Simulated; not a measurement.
**CaO (Fm-3m): Sn_Ca, q = −1**

Wanted: the geometry of Sn_Ca at charge −1 in CaO (Fm-3m), and the states that it brings. We take a cell of 54 host atoms with 1 Ca taken out and 1 Sn put in.

Program: an electronic-structure code. Level of theory: plane-wave PAW DFT, r2SCAN; relaxation and single points of a defect supercell at fixed charge in a uniform background. Results are calculated unless marked as measured.

## (1) The structure

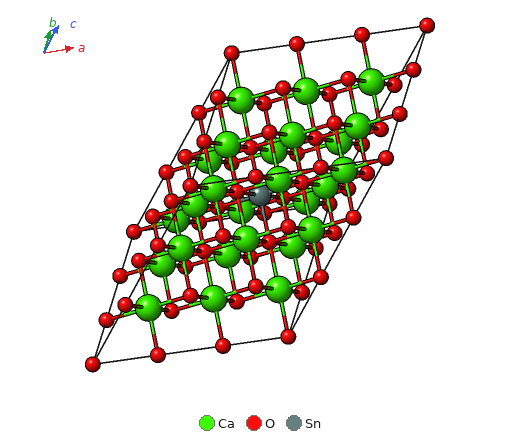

The starting structure, seen from a free direction (calcium green, oxygen red, tin teal). Bonds to atoms that aren't drawn are left out. Some periodic images of atoms are drawn too.

The cell holds 54 atoms: 26 Ca, 27 O and 1 Sn. Cell: a = 10.173 Å, b = 10.173 Å, c = 10.173 Å, α = 60.0°, β = 60.0°, γ = 60.0°. It derives from CaO (space group Fm-3m). Nearest the centre at fractional (0.667, 0.667, 0.333): Sn51 at 0.00 Å, O28 at 2.40 Å, O44 at 2.40 Å, O32 at 2.40 Å, O34 at 2.40 Å, O46 at 2.40 Å, O50 at 2.40 Å, Ca21 at 3.39 Å. The cell carries charge −1.

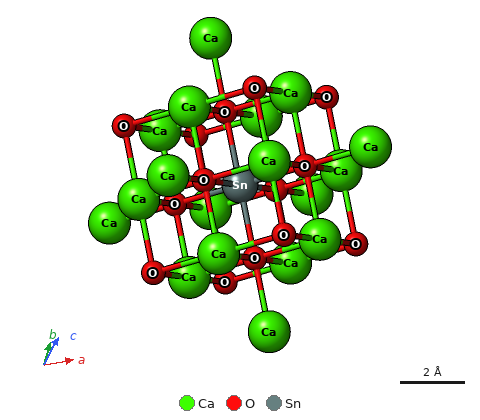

The atoms within 5 Å of the centre.

Structure file:

```xyz
54
Lattice="0.0000 7.1931 7.1931 7.1931 0.0000 7.1931 7.1931 7.1931 0.0000" Properties=species:S:1:pos:R:3 pbc="T T T"
Ca    0.0000    0.0000    0.0000
O     2.3977    2.3977    2.3977
Ca    2.3977    2.3977    0.0000
O     4.7954    4.7954    2.3977
Ca    4.7954    4.7954    0.0000
O     7.1931    7.1931    2.3977
Ca    2.3977    0.0000    2.3977
O     4.7954    2.3977    4.7954
Ca    4.7954    2.3977    2.3977
O     7.1931    4.7954    4.7954
Ca    7.1931    4.7954    2.3977
O     9.5908    7.1931    4.7954
Ca    4.7954    0.0000    4.7954
O     7.1931    2.3977    7.1931
Ca    7.1931    2.3977    4.7954
O     9.5908    4.7954    7.1931
Ca    9.5908    4.7954    4.7954
O    11.9885    7.1931    7.1931
Ca    0.0000    2.3977    2.3977
O     2.3977    4.7954    4.7954
Ca    2.3977    4.7954    2.3977
O     4.7954    7.1931    4.7954
Ca    4.7954    7.1931    2.3977
O     7.1931    9.5908    4.7954
Ca    2.3977    2.3977    4.7954
O     4.7954    4.7954    7.1931
Ca    4.7954    4.7954    4.7954
O     7.1931    7.1931    7.1931
Ca    7.1931    7.1931    4.7954
O     9.5908    9.5908    7.1931
Ca    4.7954    2.3977    7.1931
O     7.1931    4.7954    9.5908
Ca    7.1931    4.7954    7.1931
O     9.5908    7.1931    9.5908
Ca    9.5908    7.1931    7.1931
O    11.9885    9.5908    9.5908
Ca    0.0000    4.7954    4.7954
O     2.3977    7.1931    7.1931
Ca    2.3977    7.1931    4.7954
O     4.7954    9.5908    7.1931
Ca    4.7954    9.5908    4.7954
O     7.1931   11.9885    7.1931
Ca    2.3977    4.7954    7.1931
O     4.7954    7.1931    9.5908
Ca    4.7954    7.1931    7.1931
O     7.1931    9.5908    9.5908
Ca    7.1931    9.5908    7.1931
O     9.5908   11.9885    9.5908
Ca    4.7954    4.7954    9.5908
O     7.1931    7.1931   11.9885
Sn    7.1931    7.1931    9.5908
O     9.5908    9.5908   11.9885
Ca    9.5908    9.5908    9.5908
O    11.9885   11.9885   11.9885
```

The host's dielectric constants go in as inputs: 3.85 for the electrons alone, 16.67 with the ions, computed on the host (DFPT, PBEsol, on the r2SCAN cell), and a cell off the functional's own equilibrium shifts the ionic part.

The cell's shortest repeat is 10.2 Å.

The run is spin-polarised, with the moment locked to 1 μB.

## (2) Relaxing the atoms, r2SCAN

Random displacements of about 0.05 Å break the site symmetry at the start, so that the relaxation can reach a distorted minimum if there is one. Forces are taken at one point at (¼, ¼, ¼). The cell holds 1 electron more than the neutral one, with a uniform background that keeps it neutral on the whole. The electron count is odd, so at least one spin is unpaired; this run locks the moment at 1 μB.

Contents of qm1_M1.relax/input.yaml:

```yaml
crystal:
  lattice:
    - [0.0, 2.39769239, 2.39769239]
    - [2.39769239, 0.0, 2.39769239]
    - [2.39769239, 2.39769239, 0.0]
  atoms:
    - { symbol: Ca, position: [0.0, 0.0, 0.0] }
    - { symbol: O, position: [0.5, 0.5, 0.5] }
  supercell: [3, 3, 3]
  defects: [{ substitution: { at: 50, symbol: Sn } }]
total_charge: -1
basis:
  ecutwfc: 500
  xc_grid: 2
hamiltonian:
  xc: r2scan
  pseudopotentials: { kind: paw, paw: { folder: soft_1 } }
kpoints:
  mp_grid: { grid: [1, 1, 1], shift: [0.25, 0.25, 0.25] }
magnetization:
  spin_polarized: true
  initial_magnetization: 1
  spin_locking: { lock_magnetization: hard }
scf:
  occupations: { method: fixed }
  max_iter: 100
output:
  forces: true
  charged_corrections: { epsilon: 3.85, static_epsilon: 16.67 }
relax:
  f_tol: 0.02
  max_steps: 80
  random_displacement: { amplitude: 0.05, seed: 3675 }
checkpoint:
  write: "../qm1_M1.relax.run"
  compress: false
  write_wavefunctions: true
  write_every: 100000
```

Started as:

```
$ dft run input.yaml --threads 4 --pin off --max-ram 15073MiB --backend cpu --events-out ev --progress --plain --runs-dir out
```

Numbers of over 12 decimals in the logs are rounded to 6 here.

What it wrote:

```text
[... repeated set-up lines and file paths are left out, and long positions are rounded to six places ...]
Warning: This run holds its total moment fixed (magnetization.spin_locking.lock_magnetization: hard) and mixes its density by anderson or broyden (scf.mixing.algorithm, typed or taken by auto). [...]
Engine: dft, aarch64-unknown-linux-gnu
Pseudopotentials: kind: paw
Pseudopotential: Ca, paw, valence charge 10, recommended cutoff 500 eV (meta_gga), soft_1/Ca.paw
Pseudopotential: O, paw, valence charge 6, recommended cutoff 500 eV (meta_gga), soft_1/O.paw
Pseudopotential: Sn, paw, valence charge 14, recommended cutoff 500 eV (meta_gga), soft_1/Sn.paw
Functional definition: r2SCAN
  parameter k0 = 0.174
  parameter k1 = 0.065
  parameter a1 = 4.9479
  exchange = r2scan_x(k0 = k0, k1 = k1, a1 = a1)
  correlation = r2scan_c
Crystal: 54 atoms, lattice volume = 744.345 Å³
Basis set: ecut = 500 eV, 18883 PW (Γ), exchange–correlation on 150×150×150 points (8 copies of the dense FFT grid, shifted against one another)
Bands: 273, of which v1, the nominal top of the filled ones, is band 219 counted from 1 (218 counted from 0)
Symmetry: 1 space group operations
k-points: 1
Non-local potential: Ca, projectors of the file, l = 0: 3, l = 1: 2, l = 2: 2
Non-local potential: O, projectors of the file, l = 0: 2, l = 1: 2, l = 2: 1
Non-local potential: Sn, projectors of the file, l = 0: 2, l = 1: 2, l = 2: 2, l = 3: 1
PAW form: soft (Blöchl's): semilocal exchange-correlation on the pseudo side does not see the compensation charge
PAW frozen core: Ca, regenerated for the run's functional (the file was generated under x = pbe(κ = 0.804, μ = 0.219515), c = pbe(β = 0.066725))
PAW frozen core: O, regenerated for the run's functional (the file was generated under x = pbe(κ = 0.804, μ = 0.219515), c = pbe(β = 0.066725))
PAW frozen core: Sn, regenerated for the run's functional (the file was generated under x = pbe(κ = 0.804, μ = 0.219515), c = pbe(β = 0.066725))
PAW one-centre angular grid: Ca, 302 points (default); XC on 160 Gauss nodes
PAW one-centre angular grid: O, 302 points (default); XC on 160 Gauss nodes
PAW one-centre angular grid: Sn, 590 points (default); XC on 160 Gauss nodes
Initial density: superposition of atomic densities (chi_scale 0.1, normalization cell, long waves kept (reshape's long-wave potential 0.30 eV rms))
Starting moments: Σ|m| = 1 μB on 54 of 54 sites
Initial wavefunctions: pseudopotential atomic-orbital guess
Functional: x = r2scan, c = r2scan; τ floored in thin density (d = 2e-4 eV/Å³)
SCF iter   1: F=—  HF=-68850.290929 eV  |F-HF|=—  |Δ(HF+E_count)|=         —  Δρ=4.80e-2 (↑4.80e-2 ↓4.72e-2)  dr2=9.24e1  dr2_τ=3.85e-1  dr2_m=9.41e-3  M=1.000 μB ∫|m|=1.007 μB  β_m=1.20  ethr=3.10e-3  ⟨swp⟩=14.0  Hψ=4116  notcnv=0  defer=98
preconditioner: auto → Resta (q_TF=auto, 2.497 Å⁻¹)  ε∞=3.2  [insulator: Δε(μ)=0.026 eV  Ē_g=18.037 eV  n_scr=180 (ndim 8)  ℏωp=26.7 eV  f_vac=0.000  ε∞_Penn≈3.2]
spin=Collinear: Resta preconditioning applied to the charge; magnetization (m = ρ↑ − ρ↓) channel mixes plain (no charge-response kernel on spin).
SCF iter   2: F=—  HF=-68838.677967 eV  |F-HF|=—  |Δ(HF+E_count)|=    1.16e1  Δρ=1.86e-2 (↑1.86e-2 ↓1.86e-2)  dr2=1.26e1  dr2_τ=2.85e-1  dr2_m=1.61e-3  M=1.000 μB ∫|m|=1.048 μB  β_m=1.20  ethr=3.10e-3  ⟨swp⟩=5.0  Hψ=1273  notcnv=0  defer=104  κ⁻¹=1.0e0(r=1)
SCF iter   3: F=—  HF=-68838.007617 eV  |F-HF|=—  |Δ(HF+E_count)|=   6.70e-1  Δρ=1.21e-2 (↑1.21e-2 ↓1.21e-2)  dr2=5.49e0  dr2_τ=5.33e-2  dr2_m=7.50e-4  M=1.000 μB ∫|m|=1.083 μB  β_m=1.20  ethr=2.89e-3  ⟨swp⟩=2.0  Hψ=598  notcnv=0  defer=98  κ⁻¹=2.6e-2(r=2)
SCF iter   4: F=—  HF=-68838.901055 eV  |F-HF|=—  |Δ(HF+E_count)|=   8.93e-1  Δρ=5.38e-3 (↑5.35e-3 ↓5.38e-3)  dr2=8.35e-1  dr2_τ=1.05e-2  dr2_m=8.44e-4  M=1.000 μB ∫|m|=1.131 μB  β_m=1.20  ethr=1.26e-3  ⟨swp⟩=4.0  Hψ=1065  notcnv=0  defer=104  κ⁻¹=5.5e-3(r=3)
SCF iter   5: F=—  HF=-68839.128034 eV  |F-HF|=—  |Δ(HF+E_count)|=   2.27e-1  Δρ=2.90e-3 (↑2.90e-3 ↓2.88e-3)  dr2=1.69e-1  dr2_τ=4.04e-3  dr2_m=7.21e-5  M=1.000 μB ∫|m|=1.132 μB  β_m=1.20  ethr=1.91e-4  ⟨swp⟩=2.0  Hψ=754  notcnv=0  defer=104  κ⁻¹=1.4e-3(r=4)
SCF iter   6: F=—  HF=-68839.167110 eV  |F-HF|=—  |Δ(HF+E_count)|=   3.91e-2  Δρ=1.60e-3 (↑1.59e-3 ↓1.60e-3)  dr2=5.13e-2  dr2_τ=1.09e-3  dr2_m=2.68e-5  M=1.000 μB ∫|m|=1.132 μB  β_m=1.20  ethr=3.87e-5  ⟨swp⟩=2.0  Hψ=453  notcnv=0  defer=105  κ⁻¹=2.5e-4(r=5)
SCF iter   7: F=—  HF=-68839.183738 eV  |F-HF|=—  |Δ(HF+E_count)|=   1.66e-2  Δρ=2.92e-4 (↑2.92e-4 ↓2.86e-4)  dr2=1.45e-3  dr2_τ=4.41e-5  dr2_m=2.27e-5  M=1.000 μB ∫|m|=1.130 μB  β_m=1.20  ethr=1.17e-5  ⟨swp⟩=3.0  Hψ=622  notcnv=0  defer=105  κ⁻¹=2.1e-5(r=6)
SCF iter   8: F=—  HF=-68839.186233 eV  |F-HF|=—  |Δ(HF+E_count)|=   2.50e-3  Δρ=2.05e-4 (↑2.04e-4 ↓2.05e-4)  dr2=5.71e-4  dr2_τ=2.65e-5  dr2_m=1.44e-6  M=1.000 μB ∫|m|=1.128 μB  β_m=1.20  ethr=3.32e-7  ⟨swp⟩=3.0  Hψ=717  notcnv=0  defer=105  κ⁻¹=3.0e-6(r=7)
SCF iter   9: F=—  HF=-68839.186847 eV  |F-HF|=—  |Δ(HF+E_count)|=   6.13e-4  Δρ=7.27e-5 (↑6.98e-5 ↓7.27e-5)  dr2=6.70e-5  dr2_τ=3.87e-6  dr2_m=1.24e-6  M=1.000 μB ∫|m|=1.127 μB  β_m=1.20  ethr=1.31e-7  ⟨swp⟩=2.5  Hψ=889  notcnv=0  defer=105  κ⁻¹=4.7e-7(r=8)
SCF iter  10: F=—  HF=-68839.186915 eV  |F-HF|=—  |Δ(HF+E_count)|=   6.82e-5  Δρ=3.37e-5 (↑3.37e-5 ↓3.26e-5)  dr2=1.55e-5  dr2_τ=4.23e-7  dr2_m=2.62e-7  M=1.000 μB ∫|m|=1.126 μB  β_m=1.20  ethr=1.53e-8  ⟨swp⟩=2.0  Hψ=880  notcnv=0  defer=105  κ⁻¹=2.8e-6(r=8)
SCF iter  11: F=-68839.186922 eV  HF=-68839.186921 eV  |F-HF|=4.58e-7  |Δ(HF+E_count)|=   6.31e-6  Δρ=1.43e-5 (↑1.38e-5 ↓1.43e-5)  dr2=3.53e-6  dr2_τ=7.00e-8  dr2_m=1.72e-8  M=1.000 μB ∫|m|=1.126 μB  ethr=2.29e-9  ⟨swp⟩=5.0  Hψ=1541  notcnv=0
SCF 1 converged in 11 iterations: F = -68839.186922 eV  dr2 = 3.53e-6
  greatest PAW one-centre occupation: 0.995 electrons in one spin orbital (limit 2), on the Ca atom at site 38 (counted from 0), in its partial waves of l = 0
relax step   1: F+E_penalty+E_count = -68839.18692161 eV  Δ(F+E_penalty+E_count) = +0.000e0 eV  max|allowed force component| = 1.179e0 eV/Å  Δτ_max = 0.0000 Å  (11 SCF iters, dr2 threshold 1.00e-5 eV, accepted)
[... the SCF cycles and remarks between the steps are left out from here to the last step ...]
relax step   2: F+E_penalty+E_count = -68839.30910034 eV  Δ(F+E_penalty+E_count) = -1.222e-1 eV  max|allowed force component| = 1.023e0 eV/Å  Δτ_max = 0.1946 Å  (9 SCF iters, dr2 threshold 8.68e-5 eV, accepted)
[...]
SCF iter   2: F=—  HF=-68840.043409 eV  |F-HF|=—  |Δ(HF+E_count)|=   8.33e-4  Δρ=1.70e-4 (↑1.69e-4 ↓1.70e-4)  dr2=7.80e-4  dr2_τ=1.52e-5  dr2_m=7.78e-8  M=1.000 μB ∫|m|=1.118 μB  β_m=1.20  ethr=4.98e-7  ⟨swp⟩=2.0  Hψ=1016  notcnv=0  defer=104  κ⁻¹=1.0e0(r=1)
SCF iter   3: F=—  HF=-68840.043317 eV  |F-HF|=—  |Δ(HF+E_count)|=   9.15e-5  Δρ=1.04e-4 (↑1.04e-4 ↓1.04e-4)  dr2=2.39e-4  dr2_τ=5.08e-6  dr2_m=2.54e-8  M=1.000 μB ∫|m|=1.118 μB  β_m=1.20  ethr=1.78e-7  ⟨swp⟩=2.0  Hψ=815  notcnv=0  defer=102  κ⁻¹=3.1e-2(r=2)
SCF iter   4: F=—  HF=-68840.043338 eV  |F-HF|=—  |Δ(HF+E_count)|=   2.04e-5  Δρ=4.35e-5 (↑4.35e-5 ↓4.35e-5)  dr2=4.02e-5  dr2_τ=9.13e-7  dr2_m=3.60e-9  M=1.000 μB ∫|m|=1.118 μB  β_m=1.20  ethr=5.46e-8  ⟨swp⟩=2.0  Hψ=836  notcnv=0  defer=92  κ⁻¹=2.1e-3(r=3)
SCF iter   5: F=—  HF=-68840.044781 eV  |F-HF|=—  |Δ(HF+E_count)|=   1.44e-3  Δρ=1.74e-5 (↑1.74e-5 ↓1.73e-5)  dr2=8.62e-6  dr2_τ=1.14e-7  dr2_m=3.42e-9  M=1.000 μB ∫|m|=1.118 μB  β_m=1.20  ethr=9.19e-9  ⟨swp⟩=2.0  Hψ=815  notcnv=0  defer=92  κ⁻¹=2.6e-4(r=4)
SCF iter   6: F=—  HF=-68840.044783 eV  |F-HF|=—  |Δ(HF+E_count)|=   1.25e-6  Δρ=5.12e-6 (↑4.86e-6 ↓5.12e-6)  dr2=4.65e-7  dr2_τ=1.47e-8  dr2_m=5.76e-9  M=1.000 μB ∫|m|=1.118 μB  β_m=1.20  ethr=1.97e-9  ⟨swp⟩=2.0  Hψ=836  notcnv=0  defer=92  κ⁻¹=2.5e-5(r=5)
SCF iter   7: F=—  HF=-68840.044783 eV  |F-HF|=—  |Δ(HF+E_count)|=   1.59e-7  Δρ=3.52e-6 (↑3.52e-6 ↓3.46e-6)  dr2=1.39e-7  dr2_τ=6.78e-9  dr2_m=8.63e-10  M=1.000 μB ∫|m|=1.118 μB  β_m=1.20  ethr=2.29e-11  ⟨swp⟩=4.0  Hψ=1593  notcnv=0  κ⁻¹=9.5e-6(r=6)
SCF iter   8: F=-68840.044783 eV  HF=-68840.044783 eV  |F-HF|=1.69e-8  |Δ(HF+E_count)|=   1.02e-7  Δρ=1.37e-6 (↑1.35e-6 ↓1.37e-6)  dr2=2.15e-8  dr2_τ=9.43e-10  dr2_m=2.33e-10  M=1.000 μB ∫|m|=1.118 μB  ethr=2.29e-11  ⟨swp⟩=4.0  Hψ=1537  notcnv=0
SCF 6 converged in 8 iterations: F = -68840.044783 eV  dr2 = 2.15e-8
relax step   6: F+E_penalty+E_count = -68840.04478293 eV  Δ(F+E_penalty+E_count) = -1.142e-3 eV  max|allowed force component| = 3.139e-3 eV/Å  Δτ_max = 0.0084 Å  (8 SCF iters, accepted)
NSCF: frozen V_eff on 1 k-points
the band table was solved once a step of the walk had ended and its energy, with any forces and stress, was formed, with the checks that follow a solve (2489 applications of the Hamiltonian). They found nothing against the state; [...]
iter 1 solved again at ethr=4.93e-12 eV; its pass at ethr=3.10e-3 eV (dr2=2.15e-8 eV) is discarded
SCF iter   1: F=—  HF=-68840.044783 eV  |F-HF|=—  |Δ(HF+E_count)|=         —  Δρ=1.37e-6 (↑1.34e-6 ↓1.37e-6)  dr2=2.15e-8  dr2_τ=9.42e-10  dr2_m=2.33e-10  M=1.000 μB ∫|m|=1.118 μB  β_m=1.20  ethr=4.93e-12  ⟨swp⟩=1.0  Hψ=1516  notcnv=0
SCF iter   2: F=-68840.044783 eV  HF=-68840.044783 eV  |F-HF|=1.09e-8  |Δ(HF+E_count)|=   8.09e-9  Δρ=9.90e-7 (↑9.90e-7 ↓9.85e-7)  dr2=1.19e-8  dr2_τ=5.23e-10  dr2_m=1.07e-11  M=1.000 μB ∫|m|=1.118 μB  ethr=4.93e-12  ⟨swp⟩=3.0  Hψ=1155  notcnv=0
SCF 7 converged in 2 iterations: F = -68840.044783 eV  dr2 = 1.19e-8
NSCF: frozen V_eff on 1 k-points
the band table was solved once a step of the walk had ended and its energy, with any forces and stress, was formed, with the checks that follow a solve (1760 applications of the Hamiltonian). They found nothing against the state; [...]
SCF converged after 2 iterations
Stability not checked: this state was not tested for a lower state beside it, because the mixer in use, unlike msr1, does not test its closes by its own steps (another_mixer; see scf.mixing.algorithm and scf.lower_state_search)
Magnetization: 1.0000 μB (219.0000 up, 218.0000 down)
Absolute magnetization: 1.1205 μB (∫|ρ↑−ρ↓|, with the PAW one-centre terms)
Spin contamination: 0.0003 ħ² per cell (⟨S²⟩ above its minimum at these occupations)
Per-site moments (μB) at R_I (Å): [(0.012706, 0.960403), (-0.00130997, 0.983950), (0.016493, 0.988551), [... 51 left out ...]
Free energy (F): -68840.044783 eV
Harris-Foulkes:  -68840.044783 eV  (|F-HF|=1.09e-8)
Internal energy: -68840.044783 eV  (E = F + TS)
E sigma→0 (E₀):  -68840.044783 eV
Fermi energy:    12.190601 (↑ 12.190601, ↓ 9.314460) eV
--- Per-component energies (eV) ---
  E_band       = -2963.983728
  E_kinetic    = 11454.835864
  E_local      = -24210.876762  (includes V_loc(G=0)·N_el)
  E_nonlocal   = 3873.857130
  E_hartree    = 8209.151851
  E_xc         = -5402.330062
  E_vxc        = -7614.387495  (∫ρ·V_xc dr)
  E_paw        = -31489.114641  (= ΣΔE_a)
  E_vpaw       = -3353.519244  (= ΣTr[D̂ρ^β])
  E_aug_tail   = 0.007393  (compensation charges beyond the density's cutoff)
  E_vtau       = 467.795784  (kinetic-family band-sum trace: ∫τ·v_τ [+ j·A + Jᵃ·Aᵃ] dr)
  E_ewald      = -31269.711163
  E_core_change = -5.864393  (= ΣΔE_core)
  E_smearing   = -0.000000  (= −TS)
  E_closure    = -0.000000  (closes the sum)
  E_deformation_potential = -19.330577  (in the stress; not in F)
  Σ components = -68840.044783   (vs F -68840.044783, Δ=0.00e0)
--- Forces (eV/Å), atoms counted from 1 ---
  atom   1  Ca    -0.00022676     0.00169048    -0.00357522
  atom   2  O     -0.00057097     0.00048193    -0.00221422
  [... 25 atoms left out ...]
  atom  28  O     -0.00092259     0.00174627     0.00070617
  [... 3 atoms left out ...]
  atom  32  O      0.00155415     0.00187592    -0.00018007
  atom  33  Ca    -0.00178107    -0.00035148    -0.00380649
  atom  34  O      0.00211189    -0.00092088     0.00089074
  atom  35  Ca     0.00204070     0.00129727    -0.00235132
  [... 8 atoms left out ...]
  atom  44  O      0.00258431     0.00213472    -0.00385828
  atom  45  Ca    -0.00093131    -0.00119687    -0.00275062
  atom  46  O     -0.00140125     0.00141151    -0.00166716
  [... 3 atoms left out ...]
  atom  50  O      0.00199206    -0.00000721     0.00072928
  atom  51  Sn    -0.00088950     0.00159265    -0.00039615
  [... 3 atoms left out ...]
  max |Σ_I F_I| component: 7.89e-2 eV/Å
--- Charged-cell corrections in eV (Makov–Payne, q = -1.000 e, ε = 16.670) ---
  F (periodic)     = -68840.044783  (uncorrected; the corrections below are reported, never added to it)
  E_corr1          = +0.137647  (monopole, q²α_M/2εL)
  F Makov-Payne    = -68839.907136  (F + E_corr1; no measured alignment; for a localised charge, not one spread in a band: unchecked)
  no potential alignment in this run, which stands beside a crystal: run the host's input off dft write-host-input, and read the two finished runs by dft place-levels (neither reads a slab, a wire or a sheet, whose cell leaves a vacuum)
--- Band table (eV) ---
  k-point 0 ↑: bands = ["-31.4489", "-31.4119", "-31.3991", "-31.3986", [... 265 left out ...] "16.0114", "16.0158", "16.0161", "16.0647"]
  k-point 0 ↓: bands = ["-31.4278", "-31.3908", "-31.3791", "-31.3785", [... 265 left out ...] "16.0426", "16.0444", "16.0448", "16.1077"]
--- Relaxed structure (6 steps of the walk, 5 accepted, 0 SCFs on fresh bases) ---
  F+E_penalty+E_count = -68840.04478293 eV   max|allowed force component| = 3.139e-3 eV/Å
  atoms:
    - { symbol: Ca, position: [0.001132, 0.000763, -0.001011] }
    - { symbol: O, position: [0.166029, 0.165640, 0.168216] }
    [... 25 atoms left out ...]
    - { symbol: O, position: [0.492840, 0.492683, 0.508507] }
    [... 3 atoms left out ...]
    - { symbol: O, position: [0.493023, 0.840457, 0.160662] }
    - { symbol: Ca, position: [0.332669, 0.665965, 0.333943] }
    - { symbol: O, position: [0.492778, 0.838803, 0.506756] }
    - { symbol: Ca, position: [0.332094, 0.665876, 0.668308] }
    [... 8 atoms left out ...]
    - { symbol: O, position: [0.841047, 0.492530, 0.160282] }
    - { symbol: Ca, position: [0.666361, 0.332439, 0.333877] }
    - { symbol: O, position: [0.839383, 0.492274, 0.507050] }
    [... 3 atoms left out ...]
    - { symbol: O, position: [0.839249, 0.838967, 0.160266] }
    - { symbol: Sn, position: [0.666402, 0.666633, 0.334201] }
    [... 3 atoms left out ...]
```

Wall time 4.7 min (4 threads of Arm Neoverse V1, shared host); peak memory 3.2 GiB; 18 min of CPU time.

(Part 1 of 2 ends here.)

[Logs are printed without paths, hosts, clocks, repeated set-up lines and the standing remarks that a program may print on its own settings, such as how far it seeks lower states.]

[Hosts, paths, dates, database ids (printed as entryN), source tags and the programs' standing remarks are cut or masked in the printed files.]

[A defect's name tells the site on which it was built; relaxed atoms can leave that site.]

[For some hosts the program warned that the k-mesh of the response run may be too coarse for force constants and the static dielectric constant; such warnings are not shown here.]
